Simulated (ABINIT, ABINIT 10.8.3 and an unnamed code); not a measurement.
# Do two plane-wave codes agree on K3AlH6 (I4/mmm)?

Wanted: a cross-check of GW on K3AlH6 (I4/mmm) between programs and kinds of potentials.

Calculated with ABINIT 10.8.3 and the unnamed code; LDA and many-body steps on it, plane waves.

### 1. The structure

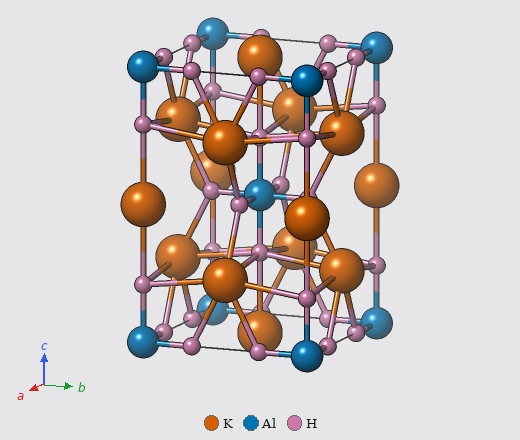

Start, viewed slightly off an axis; potassium orange, aluminium blue, hydrogen pink. This picture shows the conventional cell, with its axes. Some periodic images of atoms are drawn too.

The cell and positions are those that the Materials Project relaxed with its own functionals (PBE, PBE+U or r2SCAN), kept fixed.

### 2. Empty states on the mesh, 2×2×2 mesh, 301 bands

This step: ABINIT 10.8.3; DFT, LDA, plane waves, norm-conserving pseudopotentials.

The sums over transitions need many empty states on a uniform mesh; this step solves for them.

The input, run.abi:

```
acell 3*1.0 Angstrom
rprim 
  -2.926296000000 2.926296000000 4.621290000000
  2.926296000000 -2.926296000000 4.621290000000
  2.926296000000 2.926296000000 -4.621290000000
ntypat 3
znucl 19 13 1
natom 10
typat 1 1 1 2 3 3 3 3 3 3
xred 
  0.250000000000 0.750000000000 0.500000000000
  0.750000000000 0.250000000000 0.500000000000
  0.500000000000 0.500000000000 0.000000000000
  0.000000000000 0.000000000000 0.000000000000
  0.000000000000 0.704168000000 0.704168000000
  0.704168000000 0.000000000000 0.704168000000
  0.295832000000 0.000000000000 0.295832000000
  0.000000000000 0.295832000000 0.295832000000
  0.209262000000 0.209262000000 0.000000000000
  0.790738000000 0.790738000000 0.000000000000
pp_dirpath "pseudos"
pseudos "K.upf, Al.upf, H.upf"
ecut 32
ngkpt 2 2 2
nshiftk 1
shiftk 0 0 0
kptopt 1
chksymbreak 0
iscf -2
irdden 1
istwfk *1
nband 301
nbdbuf 26
tolwfr 1e-09
nstep 60
prtvol 0
indata_prefix "in"
outdata_prefix "out"
tmpdata_prefix "tmp"
```

On the command line:

```
OMP_NUM_THREADS=1 mpirun -n 4 abinit run.abi > log
```

Numbers of over 12 decimals in the logs are rounded to 6 here.

What it wrote:

```text
.Version 10.8.3 of ABINIT. v10.8.2 released Aug 2026.

 Symmetries : space group I4/m m m (#139); Bravais tI (body-center tetrag.)
[... echo of the input left out ...]
== DATASET  1 ==================================================================
-   mpi_nproc: 4, omp_nthreads: 1 (-1 if OMP is not activated)

--- !DatasetInfo
iteration_state: {dtset: 1, }
dimensions: {natom: 10, nkpt: 4, mband: 301, nsppol: 1, nspinor: 1, nspden: 1, mpw: 9282, }
cutoff_energies: {ecut:  32.0, pawecutdg:  -1.0, }
[...]
2.71555    2.71555    2.72183    2.72183    2.73129    2.76183    2.76183    2.77339
   2.77896    2.78770    2.79971    2.83746    2.85547    2.87791    2.89169    2.91232
   2.94054    2.94870    2.95723    2.96576    2.97316
 prteigrs : prtvol=0 or 1, do not print more k-points.

== END DATASET(S) ==============================================================
================================================================================

 -outvars: echo values of variables after computation  --------
            nband         301
             nkpt           4
          spgroup         139
 [... the other variables as echoed above ...]

 Calculation completed.
```

The job ended after 3 min (4 MPI ranks of Intel Xeon Platinum 8488C (Sapphire Rapids), shared host; peak memory 0.6 GiB; 12 min of CPU time).

This step gave:

- gap: 1.333 eV
- k of the valence top: 0.5, 0.5, 0
- k of the conduction bottom: 0, 0, 0
- least direct gap: 1.675 eV
- k points computed: 4
- lowest point of the top converged band, above the valence top: 70.5662 eV

On this mesh the gap is 1.333 eV.

The density comes from a self-consistent run that is not shown.

### 3. Screening, 2×2×2 mesh, 122 bands, screening to 114.3 eV

The RPA dielectric matrix is built and inverted for each q.

This step: RPA screening on LDA, plane waves, norm-conserving pseudopotentials.

run.abi, as its differences from that of step 2:

```diff
@@ -28,10 +28,11 @@
 chksymbreak 0
-iscf -2
-irdden 1
 istwfk *1
-nband 301
-nbdbuf 26
-tolwfr 1e-09
-nstep 60
-prtvol 0
+occopt 1
+irdwfk 1
+optdriver 3
+nband 122
+ecuteps 4.2
+inclvkb 2
+awtr 1
+symchi 1
 indata_prefix "in"
```

What it wrote:

```text
.Version 10.8.3 of ABINIT. v10.8.2 released Aug 2026.

 Symmetries : space group I4/m m m (#139); Bravais tI (body-center tetrag.)
[... echo of the input left out ...]
== DATASET  1 ==================================================================
-   mpi_nproc: 4, omp_nthreads: 1 (-1 if OMP is not activated)

--- !DatasetInfo
iteration_state: {dtset: 1, }
dimensions: {natom: 10, nkpt: 4, mband: 122, nsppol: 1, nspinor: 1, nspden: 1, mpw: 9282, }
cutoff_energies: {ecut:  32.0, pawecutdg:  -1.0, }
electrons: {nelect:   3.60000000E+01, charge:   0.00000000E+00, occopt:   1.00000000E+00, tsmear:   1.00000000E-02, }

 SCREENING: Calculation of the susceptibility and dielectric matrices

 Based on a program developped by R.W. Godby, V. Olevano, G. Onida, and L. Reining.
 Incorporated in ABINIT by V. Olevano, G.-M. Rignanese, and M. Torrent.
.Using double precision arithmetic ; gwpc =  8

[... cell and pseudopotentials left out ...]
--------------------------------------------------------------------------------

 ==== K-mesh for the wavefunctions ====
 Number of points in the irreducible wedge :     4
[... list of points left out ...]
 Together with 16 symmetry operations and time-reversal symmetry
 yields     8 points in the full Brillouin Zone.

 ==== Q-mesh for the screening function ====
 Number of points in the irreducible wedge :     4
[... list of points left out ...]
 Together with 16 symmetry operations and time-reversal symmetry
 yields     8 points in the full Brillouin Zone.

 setmesh: FFT mesh size selected  =    72x   72x   72
          total number of points  =       373248

 vcoul_init : cutoff-mode = AUXILIARY_FUNCTION
 q-points for optical limit:   1
     1)      0.000010    0.000020    0.000030

- screening: taking advantage of time-reversal symmetry
- Maximum band index for partially occupied states nbvw = 18
- Remaining bands to be divided among processors   nbcw = 104
- Number of bands treated by each node ~26

 Number of electrons calculated from density =   36.0000; Expected =   36.0000
 average of density, n =  0.033701
 r_s =    1.9205
 omega_plasma =   17.7084 [eV]

 calculating chi0 at frequencies [eV] :
  1    0.000000E+00    0.000000E+00
  2    0.000000E+00    1.770837E+01

--------------------------------------------------------------------------------
  q-point number  1        q = ( 0.000000, 0.000000, 0.000000) [r.l.u.]
--------------------------------------------------------------------------------
[... chi0 elements left out ...]
 For q-point:  0.000010 0.000020 0.000030
  dielectric constant =   3.2526
  dielectric constant without local fields =   3.7775

  Average fulfillment of the sum rule on Im[epsilon] for q-point    1 :     62.69  [%]
[... wings left out ...]
  q-point number  2        q = ( 0.500000, 0.000000, 0.000000) [r.l.u.]
--------------------------------------------------------------------------------
[... chi0 elements left out ...]
  Average fulfillment of the sum rule on Im[epsilon] for q-point    2 :     68.05  [%]

 [... 2 further q-points ...]
```

Wall time 1.7 min (4 MPI ranks); peak memory 4.9 GiB.

Numbers from this step:

| Property | Result |
| --- | --- |
| ε∞ with local fields, on this mesh, along the program's q direction | 3.253 |
| the same without local fields | 3.777 |
| plasma frequency | 17.71 eV |
| plane waves in the screening matrix | 445 |

Local fields lower ε∞ by 14 %. On a Γ-centred mesh this coarse the value itself is usually too large, while a short band sum pulls it down.

### 4. ABINIT, norm-conserving, Godby-Needs plasmon pole

The self-energy is evaluated for the states that the input lists, and the levels follow from it, in one-shot runs by the linearised quasiparticle equation.

This step: G0W0 on LDA, plane waves, norm-conserving pseudopotentials.

run.abi, as its differences from that of step 3:

```diff
@@ -31,8 +31,17 @@
 irdwfk 1
-optdriver 3
+optdriver 4
 nband 122
+gwcalctyp 0
+ecutsigx 32
+symsigma 1
+nkptgw 2
+kptgw 
+  0.5000000000 0.5000000000 0.0000000000
+  0.0000000000 0.0000000000 0.0000000000
+bdgw 
+  17 20
+  17 20
 ecuteps 4.2
-inclvkb 2
-awtr 1
-symchi 1
+irdscr 1
+ppmodel 1
 indata_prefix "in"
```

What it wrote:

```text
.Version 10.8.3 of ABINIT. v10.8.2 released Aug 2026.

 Symmetries : space group I4/m m m (#139); Bravais tI (body-center tetrag.)
[... echo of the input left out ...]
== DATASET  1 ==================================================================
-   mpi_nproc: 4, omp_nthreads: 1 (-1 if OMP is not activated)

--- !DatasetInfo
iteration_state: {dtset: 1, }
dimensions: {natom: 10, nkpt: 4, mband: 122, nsppol: 1, nspinor: 1, nspden: 1, mpw: 9282, }
cutoff_energies: {ecut:  32.0, pawecutdg:  -1.0, }
electrons: {nelect:   3.60000000E+01, charge:   0.00000000E+00, occopt:   1.00000000E+00, tsmear:   1.00000000E-02, }

 SIGMA: Calculation of the GW corrections

 Based on a program developped by R.W. Godby, V. Olevano, G. Onida, and L. Reining.
 Incorporated in ABINIT by V. Olevano, G.-M. Rignanese, and M. Torrent.
.Using double precision arithmetic ; gwpc =  8

[... cell and pseudopotentials left out ...]
--------------------------------------------------------------------------------

 ==== K-mesh for the wavefunctions ====
 Number of points in the irreducible wedge :     4
[... list of points left out ...]
 Together with 16 symmetry operations and time-reversal symmetry
 yields     8 points in the full Brillouin Zone.

 ==== Q-mesh for screening function ====
 Number of points in the irreducible wedge :     4
[... list of points left out ...]
 Together with 16 symmetry operations and time-reversal symmetry
 yields     8 points in the full Brillouin Zone.

 vcoul_init : cutoff-mode = AUXILIARY_FUNCTION
 q-points for optical limit:   1
     1)      0.000010    0.000020    0.000030
 setmesh: FFT mesh size selected  =   120x  120x  120
          total number of points  =      1728000

 Number of electrons calculated from density =   36.0000; Expected =   36.0000
 average of density, n =  0.033701
 r_s =    1.9205
 omega_plasma =   17.7084 [eV]

 === KS Band Gaps ===
  >>>> For spin  1
   Minimum direct gap =   1.6748 [eV], located at k-point      :   0.5000  0.5000  0.0000
   Fundamental gap    =   1.3325 [eV], Top of valence bands at :   0.5000  0.5000  0.0000
                                       Bottom of conduction at :   0.0000  0.0000  0.0000
 SIGMA fundamental parameters:
 PLASMON POLE MODEL  1
 number of plane-waves for SigmaX                 9207
 number of plane-waves for SigmaC and W            445
 number of plane-waves for wavefunctions          9207
 number of bands                                   122
 number of independent spin polarizations            1
 number of spinorial components                      1
 number of k-points in IBZ                           4
 number of q-points in IBZ                           4
 number of symmetry operations                      16
 number of k-points in BZ                            8
 number of q-points in BZ                            8
 number of frequencies for dSigma/dE                 9
 frequency step for dSigma/dE [eV]                0.25
 number of omega for Sigma on real axis              0
 max omega for Sigma on real axis  [eV]           0.00
 zcut for avoiding poles [eV]                     0.10

 EPSILON^-1 parameters (SCR file):
 dimension of the eps^-1 matrix on file            445
 dimension of the eps^-1 matrix used               445
 number of plane-waves for wavefunctions          9207
 number of bands                                   122
 number of q-points in IBZ                           4
 number of frequencies                               2
 number of real frequencies                          1
 number of imag frequencies                          1

 matrix elements of self-energy operator (all in [eV])

 Perturbative Calculation

--- !SelfEnergy_ee
iteration_state: {dtset: 1, }
kpoint     : [   0.500,    0.500,    0.000, ]
spin       : 1
KS_gap     :    1.675
QP_gap     :    3.713
Delta_QP_KS:    2.038
data: !SigmaeeData |
     Band     E0 <VxcDFT>   SigX SigC(E0)      Z dSigC/dE  Sig(E)    E-E0       E
       17   1.173 -10.272 -12.815   1.555   0.796  -0.256 -11.058  -0.787   0.386
       18   2.659 -11.422 -13.976   1.730   0.789  -0.268 -12.072  -0.650   2.009
       19   4.334  -7.708  -3.158  -2.899   0.841  -0.189  -6.320   1.389   5.722
       20   4.690  -8.116  -3.788  -2.803   0.834  -0.200  -6.845   1.271   5.961

--- !SelfEnergy_ee
iteration_state: {dtset: 1, }
kpoint     : [   0.000,    0.000,    0.000, ]
spin       : 1
KS_gap     :    2.919
QP_gap     :    4.931
Delta_QP_KS:    2.013
data: !SigmaeeData |
     Band     E0 <VxcDFT>   SigX SigC(E0)      Z dSigC/dE  Sig(E)    E-E0       E
       17   0.644 -10.140 -12.908   1.747   0.792  -0.263 -10.948  -0.809  -0.165
       18   1.072 -10.951 -13.994   2.042   0.784  -0.276 -11.736  -0.785   0.288
       19   3.991  -8.167  -3.850  -2.839   0.831  -0.203  -6.939   1.228   5.219
       20   5.572  -8.175  -3.251  -2.946   0.838  -0.194  -6.518   1.657   7.229

== END DATASET(S) ==============================================================
================================================================================

 -outvars: echo values of variables after computation  --------
           etotal      0.0000000000E+00
            nband         122
             nkpt           4
          spgroup         139
 [... the other variables as echoed above ...]

 Calculation completed.
```

Wall time 33 s (4 MPI ranks); peak memory 4.6 GiB; 2.2 min of CPU time.

This step gave:

- G0W0 gap on the points computed: 3.210 eV
- starting gap on the mesh: 1.333 eV
- k of the valence top: 0.5, 0.5, 0
- k of the conduction bottom: 0, 0, 0
- Z at the valence top: 0.789
- Z at the conduction bottom: 0.831
- least direct G0W0 gap on the computed points: 3.713 eV

The gap on the mesh goes from 1.33 eV to 3.21 eV, a correction of +1.88 eV.

### 5. Screening, 2×2×2 mesh, 122 bands, screening to 114.3 eV

This step: RPA screening on LDA, plane waves, norm-conserving pseudopotentials.

run.abi, as its differences from that of step 4:

```diff
@@ -31,17 +31,14 @@
 irdwfk 1
-optdriver 4
+optdriver 3
 nband 122
-gwcalctyp 0
-ecutsigx 32
-symsigma 1
-nkptgw 2
-kptgw 
-  0.5000000000 0.5000000000 0.0000000000
-  0.0000000000 0.0000000000 0.0000000000
-bdgw 
-  17 20
-  17 20
 ecuteps 4.2
-irdscr 1
-ppmodel 1
+inclvkb 2
+awtr 1
+symchi 1
+gwcalctyp 2
+nfreqre 16
+freqremax 40 eV
+nfreqim 8
+spmeth 1
+nomegasf 120
 indata_prefix "in"
```

What it wrote:

```text
.Version 10.8.3 of ABINIT. v10.8.2 released Aug 2026.

 Symmetries : space group I4/m m m (#139); Bravais tI (body-center tetrag.)
[... echo of the input left out ...]
== DATASET  1 ==================================================================
-   mpi_nproc: 4, omp_nthreads: 1 (-1 if OMP is not activated)

--- !DatasetInfo
iteration_state: {dtset: 1, }
dimensions: {natom: 10, nkpt: 4, mband: 122, nsppol: 1, nspinor: 1, nspden: 1, mpw: 9282, }
cutoff_energies: {ecut:  32.0, pawecutdg:  -1.0, }
electrons: {nelect:   3.60000000E+01, charge:   0.00000000E+00, occopt:   1.00000000E+00, tsmear:   1.00000000E-02, }

 SCREENING: Calculation of the susceptibility and dielectric matrices

 Based on a program developped by R.W. Godby, V. Olevano, G. Onida, and L. Reining.
 Incorporated in ABINIT by V. Olevano, G.-M. Rignanese, and M. Torrent.
.Using double precision arithmetic ; gwpc =  8

[... cell and pseudopotentials left out ...]
--------------------------------------------------------------------------------

 ==== K-mesh for the wavefunctions ====
 Number of points in the irreducible wedge :     4
[... list of points left out ...]
 Together with 16 symmetry operations and time-reversal symmetry
 yields     8 points in the full Brillouin Zone.

 ==== Q-mesh for the screening function ====
 Number of points in the irreducible wedge :     4
[... list of points left out ...]
 Together with 16 symmetry operations and time-reversal symmetry
 yields     8 points in the full Brillouin Zone.

 setmesh: FFT mesh size selected  =    72x   72x   72
          total number of points  =       373248

 vcoul_init : cutoff-mode = AUXILIARY_FUNCTION
 q-points for optical limit:   1
     1)      0.000010    0.000020    0.000030

- screening: taking advantage of time-reversal symmetry
- Maximum band index for partially occupied states nbvw = 18
- Remaining bands to be divided among processors   nbcw = 104
- Number of bands treated by each node ~26

 Number of electrons calculated from density =   36.0000; Expected =   36.0000
 average of density, n =  0.033701
 r_s =    1.9205
 omega_plasma =   17.7084 [eV]

 calculating chi0 at frequencies [eV] :
  1    0.000000E+00    0.000000E+00
  2    2.666667E+00    0.000000E+00
  3    5.333333E+00    0.000000E+00
[...]
23    0.000000E+00    4.510015E+01
 24    0.000000E+00    6.350150E+01

--------------------------------------------------------------------------------
  q-point number  1        q = ( 0.000000, 0.000000, 0.000000) [r.l.u.]
--------------------------------------------------------------------------------
[... chi0 elements left out ...]
  [... further frequencies ...]

 No. of calculated frequencies >  15, stop printing
 For q-point:  0.000010 0.000020 0.000030
  dielectric constant =   3.2607
  dielectric constant without local fields =   3.7883

  Average fulfillment of the sum rule on Im[epsilon] for q-point    1 :     62.70  [%]
[... wings left out ...]
  q-point number  2        q = ( 0.500000, 0.000000, 0.000000) [r.l.u.]
--------------------------------------------------------------------------------
[... chi0 elements left out ...]
  [... further frequencies ...]

 No. of calculated frequencies >  15, stop printing
  Average fulfillment of the sum rule on Im[epsilon] for q-point    2 :     68.06  [%]

 [... 2 further q-points ...]
```

The job ended after 2.2 min (4 MPI ranks; peak memory 6 GiB).

This step gave:

```
ε∞ with local fields, on this mesh, along the program's q direction : 3.261
the same without local fields                                       : 3.788
plasma frequency                                                    : 17.71 eV
plane waves in the screening matrix                                 : 445
```

(Part 1 of 3 ends here.)

[Paths, hosts, dates, memory and timing lines, banners, echoed tables and standing remarks are left out of the program output.]

[Logs are printed without paths, hosts, clocks, repeated set-up lines and the standing remarks that a program may print on its own settings, such as how far it seeks lower states.]

[Runs of the session that timed out or met a known fault of the program may be left out.]

[Hosts, paths, dates, database ids (printed as entryN), source tags and the programs' standing remarks are cut or masked in the printed files.]

[G0W0 gaps are taken among the corrected bands and points alone; a level outside them can change the order at an edge.]

[Where the unnamed code stands beside ABINIT at settings called matched, ABINIT's density can come from a denser mesh and the files from another edition; pairs whose starting gaps differed by over 0.03 eV were left out, so agreement reads better than it is.]
